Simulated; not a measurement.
**BaAlGe: energies, forces and stress near the listed structure**

Aim: see how energy, forces, stress and gap of BaAlGe answer to random distortions, further strains and shifts, swapped elements, distortions that keep the symmetry, other functionals. Nothing is relaxed unless a step says so.

Program: an electronic-structure code. Level of theory: DFT PBE, scalar-relativistic, plane waves, PAW. These are calculated values, not measurements.

## (1) The structure to begin with

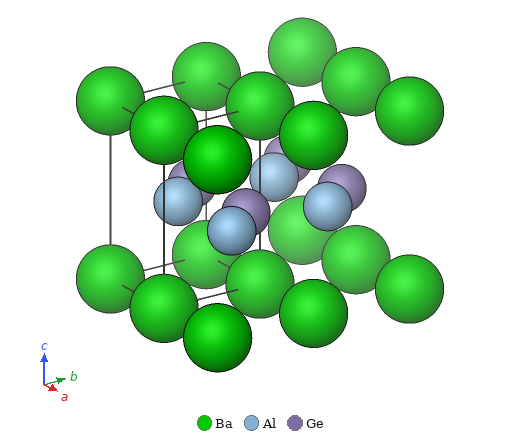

The starting structure, seen slightly off an axis (barium green, aluminium light blue, germanium purple). 2×2×1 cells are drawn. Atoms on the faces are drawn again on the opposite ones.

As a file:

```
CELL_PARAMETERS angstrom
4.35262 0.00000 0.00000
-2.17631 3.76948 0.00000
0.00000 0.00000 5.22777
ATOMIC_POSITIONS crystal
Ba 0.00000 0.00000 0.00000
Al 0.66667 0.33333 0.50000
Ge 0.33333 0.66667 0.50000
```

The structure comes from the Materials Project (structure only).

## (2) Random moves and strain, cell strained

The change: strain xx, yy, zz, yz, xz, xy = -0.6, -1.2, -1.6, +0.1, +0.4, +0.0 %; atoms moved by 0.06 Å root mean square, at most 0.07 Å.

input.yaml reads:

```yaml
crystal:
  lattice:
    - [4.3251517628, 0.0016104682, 0.0171928363]
    - [-2.161181175, 3.7240031667, -0.0046384676]
    - [0.0206496808, 0.0054891557, 5.1453254097]
  atoms:
    - { symbol: Ba, position: [0.0080265704, 0.0079109124, -0.0060063882] }
    - { symbol: Al, position: [0.6554411696, 0.3369677867, 0.5078618649] }
    - { symbol: Ge, position: [0.336531289, 0.6551239537, 0.4981464362] }
basis:
  ecutwfc: 420
kpoints:
  mp_grid: { grid: [10, 10, 8] }
hamiltonian:
  xc: pbe
scf:
  occupations: { method: gaussian, width: 0.1 }
output:
  forces: true
  stress: true
  eigenvalues: true
```

Command:

```sh
$ dft run input.yaml --threads 1 --pin off --max-ram 1331MiB --backend cpu --events-out ev --progress --plain --runs-dir out
```

The program printed, cut to the lines that bear on the results:

```text
Warning: RAYON_NUM_THREADS=1 ignored (pool sized by the plan → 1); use --threads N
[...]
Pseudopotentials: kind: paw
Pseudopotential: Ba, paw, valence charge 10, recommended cutoff 420 eV (normal), Ba.paw
Pseudopotential: Al, paw, valence charge 3, recommended cutoff 420 eV (normal), Al.paw
Pseudopotential: Ge, paw, valence charge 14, recommended cutoff 420 eV (normal), Ge.paw
Functional definition: PBE
[...]
Crystal: 3 atoms, lattice volume = 82.892 Å³
Basis set: ecut = 420 eV, 1605 PW (Γ), exchange–correlation on 60×60×72 points (8 copies of the dense FFT grid, shifted against one another)
Bands: 18, of which v1, the nominal top of the filled ones, is band 14 counted from 1 (13 counted from 0)
Symmetry: 1 space group operations
Space group: P1 (ITA 1), of the structure as read, at distance tolerance 4.4e-5 Å
k-points: 404 of 800 (time reversal used)
[...]
SCF iter   1: F=—  HF=-10783.396906 eV  |F-HF|=—  |Δ(HF+E_count)|=         —  Δρ=3.16e-3  dr2=2.84e-2  ethr=1.77e-3  ⟨swp⟩=7.4  Hψ=43715  notcnv=0
[...]
SCF iter   8: F=-10783.387533 eV  HF=-10783.387533 eV  |F-HF|=4.90e-9  |Δ(HF+E_count)|=   1.75e-8  Δρ=2.29e-6  dr2=1.04e-8  ethr=3.70e-10  ⟨swp⟩=5.5  Hψ=35827  notcnv=0
[...]
SCF converged after 8 iterations
Free energy (F): -10783.387533 eV
[...]
E sigma→0 (E₀):  -10783.383245 eV
Entropy (-TS):   -0.008576 eV (-2.859 meV/atom)
Fermi energy:    8.403589 eV
[...]
--- Forces (eV/Å), atoms counted from 1 ---
  atom   1  Ba    -0.08475251    -0.11056257     0.17146645
  atom   2  Al     0.99644748    -0.47447071    -0.09169017
  atom   3  Ge    -0.91169322     0.58503434    -0.07977953
[...]
--- Stress (GPa, compression-positive) ---
        3.395423      -1.188167      -0.251833
       -1.188166       2.156933      -0.184965
       -0.251833      -0.184965       1.151180
  P = ⅓ Tr σ = 2.2345 GPa (22.345 kbar)
--- Band table (eV; the first three rows and the last of 404) ---
  k-point 0: bands = ["-19.3747", "-15.7540", "-15.7477", "-15.7170", "-15.7145", "-15.7097", "-4.7494", "-4.3922", "-4.3839", "-1.5411", "6.9606", "7.0422", "7.5121", "7.8889", "8.8094", "10.9112", "11.4054", "12.2719"]
[...]
```

It took 41 s on 1 thread of an x86-64 CPU, shared host; peak memory 0.95 GiB.

## (3) A change within the space group

What differs from the listed cell: strain xx, yy, zz, yz, xz, xy = +0.9, +0.9, +2.4, +0.0, +0.0, +0.0 %.

input.yaml reads:

```yaml
crystal:
  lattice:
    - [4.3899187004, 0.0, 0.0]
    - [-2.1949593502, 3.801781115, 0.0]
    - [0.0, 0.0, 5.3509857753]
  atoms:
    - { symbol: Ba, position: [0.0, 0.0, 0.0] }
    - { symbol: Al, position: [0.66666667, 0.33333333, 0.5] }
    - { symbol: Ge, position: [0.33333333, 0.66666667, 0.5] }
basis:
  ecutwfc: 420
kpoints:
  mp_grid: { grid: [12, 12, 8] }
hamiltonian:
  xc: pbe
scf:
  occupations: { method: gaussian, width: 0.1 }
output:
  forces: true
  stress: true
  eigenvalues: true
```

Command:

```sh
$ dft run input.yaml --threads 1 --pin off --max-ram 1331MiB --backend cpu --events-out ev --progress --plain --runs-dir out
```

The program printed, cut to the lines that bear on the results:

```text
Warning: RAYON_NUM_THREADS=1 ignored (pool sized by the plan → 1); use --threads N
[...]
[... 5 set-up lines as earlier in the session ...]
[...]
Crystal: 3 atoms, lattice volume = 89.305 Å³
Basis set: ecut = 420 eV, 1751 PW (Γ), exchange–correlation on 60×60×72 points (8 copies of the dense FFT grid, shifted against one another)
Bands: 18, of which v1, the nominal top of the filled ones, is band 14 counted from 1 (13 counted from 0)
Symmetry: 12 space group operations
Space group: P-6m2 (ITA 187), of the structure as read, at distance tolerance 4.5e-5 Å
k-points: 95 of 1152 (time reversal used)
[...]
SCF iter   8: F=-10783.454107 eV  HF=-10783.454107 eV  |F-HF|=1.33e-9  |Δ(HF+E_count)|=   6.01e-8  Δρ=2.70e-6  dr2=1.21e-8  ethr=3.70e-10  ⟨swp⟩=6.0  Hψ=8458  notcnv=0
[...]
SCF converged after 8 iterations
Free energy (F): -10783.454107 eV
[...]
E sigma→0 (E₀):  -10783.450587 eV
Entropy (-TS):   -0.007039 eV (-2.346 meV/atom)
Fermi energy:    7.711729 eV
[...]
--- Forces (eV/Å), atoms counted from 1 ---
  atom   1  Ba    -0.00000000     0.00000000     0.00000000
  atom   2  Al     0.00000000     0.00000000     0.00000000
  atom   3  Ge    -0.00000000     0.00000000     0.00000000
[...]
--- Stress (GPa, compression-positive) ---
       -0.776058       0.000000       0.000000
        0.000000      -0.776058      -0.000000
        0.000000       0.000000      -2.150896
  P = ⅓ Tr σ = -1.2343 GPa (-12.343 kbar)
--- Band table (eV; the first three rows and the last of 95) ---
  k-point 0: bands = ["-20.3426", "-16.5010", "-16.5010", "-16.4793", "-16.4722", "-16.4722", "-5.6468", "-5.3644", "-5.3644", "-2.0480", "6.1265", "6.6320", "6.6320", "7.0129", "7.9383", "10.3804", "10.3804", "11.3633"]
[...]
```

Run time: 10 s. Hardware: 1 thread of an x86-64 CPU, shared host; peak memory 0.53 GiB.

## (4) Substitution of an element, cell strained: Ba → Be, first probe

The change: Be takes all sites of Ba, and lengths are scaled by 0.843 as a first guess of the size; strain xx, yy, zz, yz, xz, xy = -1.9, -1.9, -1.9, +0.0, +0.0, +0.0 %.

input.yaml reads:

```yaml
crystal:
  lattice:
    - [3.5995391045, 0.0, 0.0]
    - [-1.7997695522, 3.1172923064, 0.0]
    - [0.0, 0.0, 4.3232735157]
  atoms:
    - { symbol: Be, position: [0.0, 0.0, 0.0] }
    - { symbol: Al, position: [0.66666667, 0.33333333, 0.5] }
    - { symbol: Ge, position: [0.33333333, 0.66666667, 0.5] }
basis:
  ecutwfc: 420
kpoints:
  mp_grid: { grid: [6, 6, 4] }
hamiltonian:
  xc: pbe
scf:
  occupations: { method: gaussian, width: 0.1 }
output:
  forces: true
  stress: true
  eigenvalues: true
```

Command:

```sh
$ dft run input.yaml --threads 1 --pin off --max-ram 1331MiB --backend cpu --events-out ev --progress --plain --runs-dir out
```

The program printed, cut to the lines that bear on the results:

```text
[...]
SCF converged after 6 iterations
Free energy (F): -4920.539676 eV
[...]
E sigma→0 (E₀):  -4920.539644 eV
Entropy (-TS):   -0.000064 eV (-0.021 meV/atom)
Fermi energy:    7.565167 eV
[...]
--- Forces (eV/Å), atoms counted from 1 ---
  atom   1  Be     0.00000000    -0.00000000     0.00000000
  atom   2  Al     0.00000000     0.00000000     0.00000000
  atom   3  Ge     0.00000000     0.00000000     0.00000000
[...]
--- Stress (GPa, compression-positive) ---
       53.014400       0.000000       0.000000
        0.000000      53.014400       0.000000
        0.000000       0.000000     -12.526006
  P = ⅓ Tr σ = 31.1676 GPa (311.676 kbar)
--- Band table (eV; the first three rows and the last of 21) ---
  k-point 0: bands = ["-16.6860", "-16.6860", "-16.6381", "-16.5879", "-16.5879", "-4.5548", "4.0738", "5.9429", "7.7480", "7.7480", "10.8369", "10.8369", "13.2108", "15.0510"]
[...]
```

Wall time 0.85 s (1 thread of an x86-64 CPU, shared host); peak memory 0.4 GiB.

## (5) One element swapped, cell strained: Ba → Be

input.yaml: that of step 4 with these lines changed.

```diff
@@ -12,3 +12,3 @@
 kpoints:
-  mp_grid: { grid: [6, 6, 4] }
+  mp_grid: { grid: [15, 15, 10] }
 hamiltonian:
```

Command:

```sh
$ dft run input.yaml --threads 1 --pin off --max-ram 1331MiB --backend cpu --events-out ev --progress --plain --runs-dir out
```

The program printed, cut to the lines that bear on the results:

```text
Warning: RAYON_NUM_THREADS=1 ignored (pool sized by the plan → 1); use --threads N
[...]
[... 1 set-up line as earlier in the session ...]
Pseudopotential: Be, paw, valence charge 2, recommended cutoff 420 eV (normal), Be.paw
[... 3 set-up lines as earlier in the session ...]
[...]
Crystal: 3 atoms, lattice volume = 48.511 Å³
Basis set: ecut = 420 eV, 939 PW (Γ), exchange–correlation on 50×50×60 points (8 copies of the dense FFT grid, shifted against one another)
Bands: 14, of which v1, the nominal top of the filled ones, is band 10 counted from 1 (9 counted from 0)
[... 1 set-up line as earlier in the session ...]
Space group: P-6m2 (ITA 187), of the structure as read, at distance tolerance 3.6e-5 Å
k-points: 162 of 2250 (time reversal used)
[...]
SCF iter   6: F=-4920.498470 eV  HF=-4920.498470 eV  |F-HF|=7.70e-8  |Δ(HF+E_count)|=   6.41e-7  Δρ=1.42e-5  dr2=6.03e-8  ethr=5.26e-10  ⟨swp⟩=4.3  Hψ=9757  notcnv=0
[...]
SCF converged after 6 iterations
Free energy (F): -4920.498470 eV
[...]
E sigma→0 (E₀):  -4920.496419 eV
Entropy (-TS):   -0.004101 eV (-1.367 meV/atom)
Fermi energy:    7.834491 eV
[...]
--- Forces (eV/Å), atoms counted from 1 ---
  atom   1  Be     0.00000000     0.00000000     0.00000000
  atom   2  Al     0.00000000     0.00000000     0.00000000
  atom   3  Ge    -0.00000000    -0.00000000     0.00000000
[...]
--- Stress (GPa, compression-positive) ---
       54.530892       0.000000       0.000000
        0.000000      54.530892       0.000000
        0.000000       0.000000     -13.995122
  P = ⅓ Tr σ = 31.6889 GPa (316.889 kbar)
--- Band table (eV; the first three rows and the last of 162) ---
  k-point 0: bands = ["-16.5788", "-16.5788", "-16.5456", "-16.4923", "-16.4923", "-4.5090", "4.0841", "5.9223", "7.8091", "7.8091", "10.8388", "10.8388", "13.2405", "15.0517"]
[...]
```

It took 4.8 s on 1 thread of an x86-64 CPU, shared host; peak memory 0.52 GiB.

## (6) A change within a subgroup

The change: strain xx, yy, zz, yz, xz, xy = -2.2, -1.1, -2.4, -0.3, -0.2, +1.0 %; atoms moved by 0.25 Å root mean square, at most 0.33 Å.

input.yaml reads:

```yaml
crystal:
  lattice:
    - [4.255683999, 0.0435261677, -0.0078347102]
    - [-2.0901472325, 3.7073048256, -0.0078434122]
    - [-0.0094099811, -0.016310634, 5.1022486071]
  atoms:
    - { symbol: Ba, position: [-0.0087236127, 0.0087236127, 0.0] }
    - { symbol: Al, position: [0.7109335128, 0.2890664872, 0.5] }
    - { symbol: Ge, position: [0.2977901, 0.7022099, 0.5] }
basis:
  ecutwfc: 420
kpoints:
  mp_grid: { grid: [10, 10, 8] }
hamiltonian:
  xc: pbe
scf:
  occupations: { method: gaussian, width: 0.1 }
output:
  forces: true
  stress: true
  eigenvalues: true
```

Command:

```sh
$ dft run input.yaml --threads 1 --pin off --max-ram 1331MiB --backend cpu --events-out ev --progress --plain --runs-dir out
```

The program printed, cut to the lines that bear on the results:

```text
Warning: crystal.lattice misses the space group found at crystal.symmetry.tolerance 1.0e-5 in a digit that the deck types, which is why this is a warning: making the lattice exact moves one of its numbers by a whole unit of that number's last typed decimal, or more. The operation that it [...]
Warning: RAYON_NUM_THREADS=1 ignored (pool sized by the plan → 1); use --threads N
[...]
[... 5 set-up lines as earlier in the session ...]
[...]
Crystal: 3 atoms, lattice volume = 80.962 Å³
Basis set: ecut = 420 eV, 1583 PW (Γ), exchange–correlation on 60×60×72 points (8 copies of the dense FFT grid, shifted against one another)
Bands: 18, of which v1, the nominal top of the filled ones, is band 14 counted from 1 (13 counted from 0)
Symmetry: 2 space group operations
[...]
SCF iter   1: F=—  HF=-10782.408223 eV  |F-HF|=—  |Δ(HF+E_count)|=         —  Δρ=2.35e-3  dr2=1.12e-2  ethr=1.77e-3  ⟨swp⟩=7.2  Hψ=24374  notcnv=0
[...]
SCF iter   7: F=-10782.404674 eV  HF=-10782.404674 eV  |F-HF|=8.56e-8  |Δ(HF+E_count)|=   1.51e-7  Δρ=9.24e-6  dr2=8.71e-8  ethr=3.70e-10  ⟨swp⟩=5.5  Hψ=20142  notcnv=0
[...]
SCF converged after 7 iterations
Free energy (F): -10782.404674 eV
[...]
E sigma→0 (E₀):  -10782.398725 eV
Entropy (-TS):   -0.011899 eV (-3.966 meV/atom)
Fermi energy:    8.598292 eV
[...]
--- Forces (eV/Å), atoms counted from 1 ---
  atom   1  Ba     0.40032496    -0.23112773     0.00000000
  atom   2  Al    -2.45225529     1.41581031    -0.00000001
  atom   3  Ge     2.05192112    -1.18467726     0.00000001
[...]
--- Stress (GPa, compression-positive) ---
        6.415139       4.514241       0.074518
        4.514241      11.627736       0.129068
        0.074518       0.129068       3.123461
  P = ⅓ Tr σ = 7.0554 GPa (70.554 kbar)
--- Band table (eV; the first three rows and the last of 227) ---
  k-point 0: bands = ["-19.1080", "-15.6214", "-15.5757", "-15.5421", "-15.5126", "-15.5115", "-4.5068", "-4.1445", "-4.1119", "-1.4994", "6.3525", "7.1665", "8.0525", "8.8560", "9.0117", "10.5593", "11.9286", "12.0420"]
[...]
```

It took 20 s on 1 thread of an x86-64 CPU, shared host; peak memory 0.73 GiB.

## (7) Functional and cell changed: r2SCAN

Against the listed cell: strain xx, yy, zz, yz, xz, xy = -3.0, -3.0, -3.0, +0.0, +0.0, +0.0 %.

input.yaml reads:

```yaml
crystal:
  lattice:
    - [4.2215594835, 0.0, 0.0]
    - [-2.1107797418, 3.6559777563, 0.0]
    - [0.0, 0.0, 5.0703592266]
  atoms:
    - { symbol: Ba, position: [0.0, 0.0, 0.0] }
    - { symbol: Al, position: [0.66666667, 0.33333333, 0.5] }
    - { symbol: Ge, position: [0.33333333, 0.66666667, 0.5] }
basis:
  ecutwfc: 500
kpoints:
  mp_grid: { grid: [12, 12, 8] }
hamiltonian:
  xc: r2scan
scf:
  occupations: { method: gaussian, width: 0.1 }
output:
  forces: true
  stress: true
  eigenvalues: true
```

Command:

```sh
$ dft run input.yaml --threads 1 --pin off --max-ram 1331MiB --backend cpu --events-out ev --progress --plain --runs-dir out
```

The program printed, cut to the lines that bear on the results:

```text
Warning: RAYON_NUM_THREADS=1 ignored (pool sized by the plan → 1); use --threads N
[...]
[... 1 set-up line as earlier in the session ...]
Pseudopotential: Ba, paw, valence charge 10, recommended cutoff 500 eV (meta_gga), Ba.paw
Pseudopotential: Al, paw, valence charge 3, recommended cutoff 500 eV (meta_gga), Al.paw
Pseudopotential: Ge, paw, valence charge 14, recommended cutoff 500 eV (meta_gga), Ge.paw
Functional definition: r2SCAN
[...]
Crystal: 3 atoms, lattice volume = 78.256 Å³
Basis set: ecut = 500 eV, 1981 PW (Γ), exchange–correlation on 128×128×160 points (64 copies of the dense FFT grid, shifted against one another)
Bands: 18, of which v1, the nominal top of the filled ones, is band 14 counted from 1 (13 counted from 0)
[... 1 set-up line as earlier in the session ...]
Space group: P-6m2 (ITA 187), of the structure as read, at distance tolerance 4.3e-5 Å
k-points: 95 of 1152 (time reversal used)
[...]
SCF iter   8: F=-10809.385898 eV  HF=-10809.385898 eV  |F-HF|=5.91e-10  |Δ(HF+E_count)|=   7.65e-8  Δρ=2.37e-6  dr2=5.78e-9  dr2_τ=1.28e-10  ethr=3.70e-10  ⟨swp⟩=6.4  Hψ=8650  notcnv=0
[...]
SCF converged after 8 iterations
Free energy (F): -10809.385898 eV
[...]
E sigma→0 (E₀):  -10809.383090 eV
Entropy (-TS):   -0.005615 eV (-1.872 meV/atom)
Fermi energy:    9.089992 eV
[...]
--- Forces (eV/Å), atoms counted from 1 ---
  atom   1  Ba    -0.00000000    -0.00000000     0.00000000
  atom   2  Al     0.00000000     0.00000000     0.00000000
  atom   3  Ge    -0.00000000    -0.00000000     0.00000000
[...]
--- Stress (GPa, compression-positive) ---
        5.880006       0.000000       0.000000
        0.000000       5.880006       0.000000
        0.000000       0.000000       4.057558
  P = ⅓ Tr σ = 5.2725 GPa (52.725 kbar)
--- Band table (eV; the first three rows and the last of 95) ---
  k-point 0: bands = ["-19.6373", "-15.6557", "-15.6557", "-15.6184", "-15.6099", "-15.6099", "-4.6558", "-4.2246", "-4.2246", "-1.6235", "7.4021", "7.7961", "7.7961", "8.7618", "9.9920", "12.1120", "12.1120", "13.5073"]
[...]
```

Wall time 15 s (1 thread of an x86-64 CPU, shared host); peak memory 0.69 GiB.

## (8) A distortion that keeps the symmetry

Against the listed cell: strain xx, yy, zz, yz, xz, xy = +2.0, +2.0, +11.0, +0.0, +0.0, +0.0 %.

input.yaml: that of step 7 with these lines changed.

```diff
@@ -2,5 +2,5 @@
   lattice:
-    - [4.2215594835, 0.0, 0.0]
-    - [-2.1107797418, 3.6559777563, 0.0]
-    - [0.0, 0.0, 5.0703592266]
+    - [4.4377104325, 0.0, 0.0]
+    - [-2.2188552163, 3.8431699692, 0.0]
+    - [0.0, 0.0, 5.8004692077]
   atoms:
@@ -10,3 +10,3 @@
 basis:
-  ecutwfc: 500
+  ecutwfc: 420
 kpoints:
@@ -14,3 +14,3 @@
 hamiltonian:
-  xc: r2scan
+  xc: pbe
 scf:
```

Command:

```sh
$ dft run input.yaml --threads 1 --pin off --max-ram 1331MiB --backend cpu --events-out ev --progress --plain --runs-dir out
```

The program printed, cut to the lines that bear on the results:

```text
Warning: RAYON_NUM_THREADS=1 ignored (pool sized by the plan → 1); use --threads N
[...]
[... 5 set-up lines as earlier in the session ...]
[...]
Crystal: 3 atoms, lattice volume = 98.926 Å³
Basis set: ecut = 420 eV, 1969 PW (Γ), exchange–correlation on 60×60×80 points (8 copies of the dense FFT grid, shifted against one another)
Bands: 18, of which v1, the nominal top of the filled ones, is band 14 counted from 1 (13 counted from 0)
[... 1 set-up line as earlier in the session ...]
Space group: P-6m2 (ITA 187), of the structure as read, at distance tolerance 4.6e-5 Å
k-points: 95 of 1152 (time reversal used)
[...]
SCF iter   8: F=-10783.230192 eV  HF=-10783.230192 eV  |F-HF|=8.79e-9  |Δ(HF+E_count)|=   2.11e-7  Δρ=3.40e-6  dr2=2.25e-8  ethr=3.70e-10  ⟨swp⟩=7.0  Hψ=9059  notcnv=0
[...]
SCF converged after 8 iterations
Free energy (F): -10783.230192 eV
[...]
E sigma→0 (E₀):  -10783.225734 eV
Entropy (-TS):   -0.008915 eV (-2.972 meV/atom)
Fermi energy:    6.821882 eV
[...]
--- Forces (eV/Å), atoms counted from 1 ---
  atom   1  Ba     0.00000000    -0.00000000    -0.00000000
  atom   2  Al    -0.00000000     0.00000000     0.00000000
  atom   3  Ge     0.00000000     0.00000000    -0.00000000
[...]
--- Stress (GPa, compression-positive) ---
       -2.585692      -0.000000      -0.000000
       -0.000000      -2.585692       0.000000
       -0.000000       0.000000      -5.888296
  P = ⅓ Tr σ = -3.6866 GPa (-36.866 kbar)
--- Band table (eV; the first three rows and the last of 95) ---
  k-point 0: bands = ["-21.6670", "-17.3994", "-17.3994", "-17.3975", "-17.3861", "-17.3861", "-6.8813", "-6.6788", "-6.6788", "-2.7364", "4.9696", "5.8673", "5.9279", "5.9279", "6.9580", "9.4020", "9.4020", "10.0505"]
[...]
```

Wall time 9.3 s (1 thread of an x86-64 CPU, shared host); peak memory 0.56 GiB.

## (9) Summary of results

| step | case | energy (meV/atom) | pressure (GPa) | largest force (eV/Å) | gap on the mesh (eV) |
| --- | --- | --- | --- | --- | --- |
| 2 | random moves and strain, cell strained | +0.0 | 2.2 | 1.11 | 0.00 |
| 3 | a change within the space group | -22.4* | -1.2 | 0.00 | 0.00 |
| 5 | one element swapped, cell strained: Ba → Be | n/a | 31.7 | 0.00 | 0.00 |
| 6 | a change within a subgroup | +328.2 | 7.1 | 2.83 | 0.00 |
| 7 | functional and cell changed: r2SCAN | n/a | 5.3 | 0.00 | 0.00 |
| 8 | a distortion that keeps the symmetry | +52.5* | -3.7 | 0.00 | 0.00 |

Energies are counted from step 2, with the smearing taken to zero; a star marks another k mesh, which can shift energies by itself, so starred rows don't rank against the others. Other atoms or functionals have another zero of energy (n/a). A gap of 0.00 means none on the mesh at this level.

What this shows: Among the distorted cells of the listed formula and level the largest force, 2.83 eV/Å, acts on Al2 in step 6. The distorted cells of the listed formula and level show no gap on the mesh.
